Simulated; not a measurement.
# Resistivity of NaBi from phonon scattering

NaBi (space group P4/mmm, No. 123), a = 3.382 Å and c = 4.841 Å. Computed with PBEsol: phonons by linear response on 3 × 3 × 2 wavevectors and couplings interpolated to a 12 × 12 × 8 mesh, at the computed lattice constants.

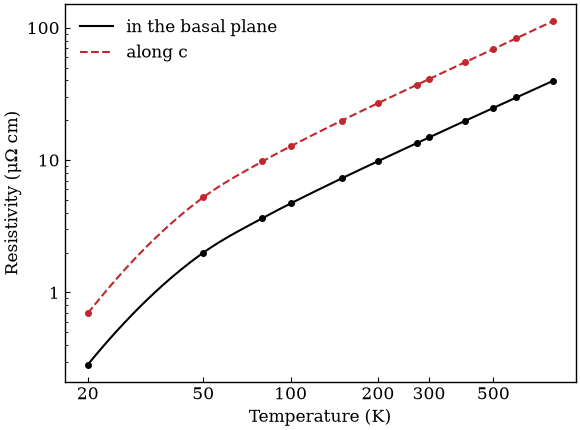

At 300 K scattering by phonons gives 14.8 μΩ cm in the basal plane and 40.9 μΩ cm along c. Above room temperature the resistivity in the basal plane rises as T to the power 1.00, in proportion to T, as the number of phonons does. Between the two finest meshes of electron states the mean over directions at 300 K still changes by 8 %. Impurities, defects and surfaces, which add to the resistivity of a real sample, are left out.

Spin–orbit coupling is left out; with Bi in the crystal it can change these values noticeably.

Cost of the run (DFPT phonons and electron-phonon coupling, PBEsol, NaBi, 2 atoms, k-mesh 9×9×6, cutoff 420 eV, q-mesh 3×3×2, dense mesh 12×12×8): 16 s of wall time on 1 × NVIDIA GB200 (shared by up to 2 runs) with 16 threads of Arm Neoverse V2, shared host.
